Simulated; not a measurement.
# Zone-centre vibrations of BaAlSiH

BaAlSiH, trigonal, space group P3m1 (No. 156), with a = 4.267 Å and c = 5.016 Å. Zone-centre modes computed with LDA by linear response (a plane-wave cutoff of 420 eV and 9 × 9 × 8 k-points), at the computed lattice constants. Each line is drawn with a width of 6 cm⁻¹, chosen for the plot; the lines are those of transverse modes, and the longitudinal ones of polar modes lie higher.

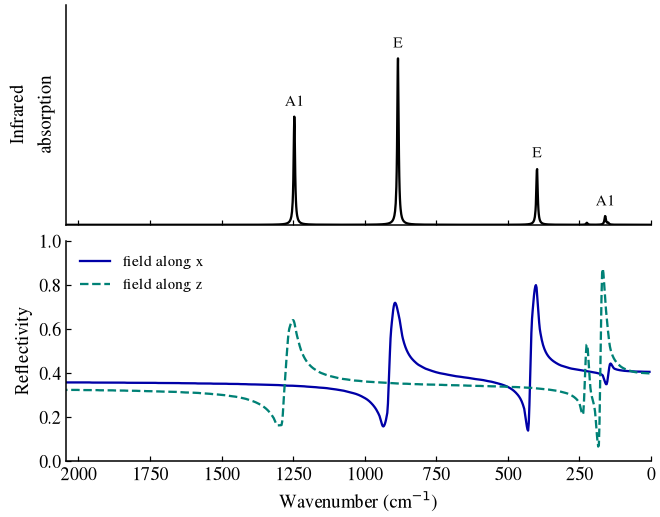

Of the 12 modes at the zone centre three are acoustic. The other 9 lie at six frequencies. The strongest infrared line is the E one at 883.8 cm⁻¹. The reflectivity treats each mode as an oscillator whose damping is assumed to be 2 % of its frequency.

| frequency (cm⁻¹) | modes | symmetry | infrared (strongest = 100) |
| --- | --- | --- | --- |
| 149.4 | 2 | E | 1.0 |
| 159.7 | 1 | A1 | 5.3 |
| 223.8 | 1 | A1 | 1.2 |
| 398.0 | 2 | E | 34 |
| 883.8 | 2 | E | 100 |
| 1245.8 | 1 | A1 | 65 |

Whether BaAlSiH takes this structure at room conditions isn't tested here.

The run (DFPT phonons, LDA, BaAlSiH, 4 atoms, k-mesh 9×9×8, cutoff 420 eV) took 2.1 min on 2 threads of Arm Neoverse V2, shared host.
